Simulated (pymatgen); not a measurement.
# Co₂P seen with X-rays and with neutrons

Co₂P (space group P6̄2m, No. 189), with a = 5.705 Å and c = 3.363 Å (computed by DFT). The two patterns below are simulations from the same structure, for X-rays of 0.5 Å and neutrons of 1.909 Å (without magnetic scattering). The axis d doesn’t depend on the wavelength, so lines of the same planes stand at the same place.

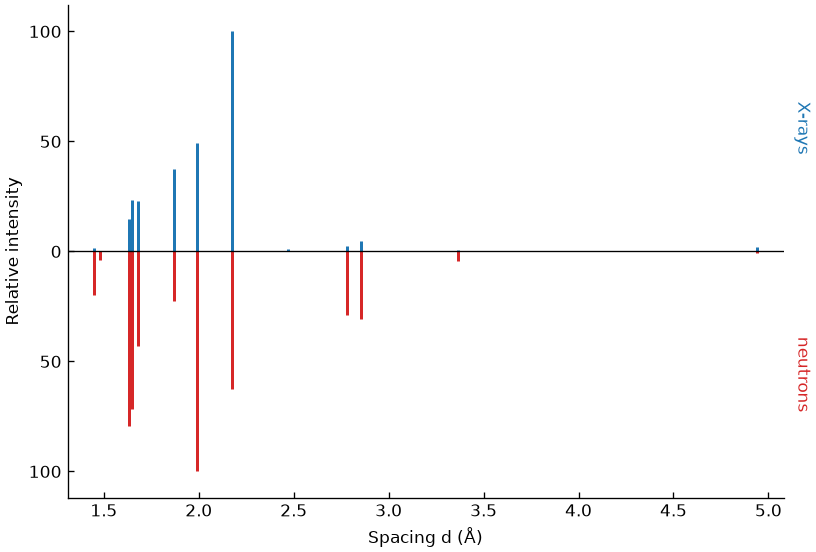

In the range that both cover, (111) (d = 2.175 Å) is the strongest line with X-rays and (201) (d = 1.991 Å) with neutrons. (211) goes from 15 % with X-rays to 79 % with neutrons. (111) goes from 100 % with X-rays to 63 % with neutrons. X-rays scatter from electrons, so Co with 27 of them outweighs P with 15, and the atoms' scattering falls off towards small d. Neutrons scatter from nuclei, without such a fall-off, and with scattering lengths that have nothing to do with the number of electrons: 2.5 fm for Co and 5.1 fm for P. Both patterns are scaled to their strongest line in the range shown; lines under about 0.5 % are missing. Whether Co₂P takes this structure at room conditions isn't tested here.

Measured cost of the runs behind these results (pymatgen, Co2P), all on 1 thread of Arm Neoverse V1, shared host:

| run | wall time |
| --- | --- |
| X-ray powder pattern | 1.6 s |
| neutron powder pattern | 1.5 s |
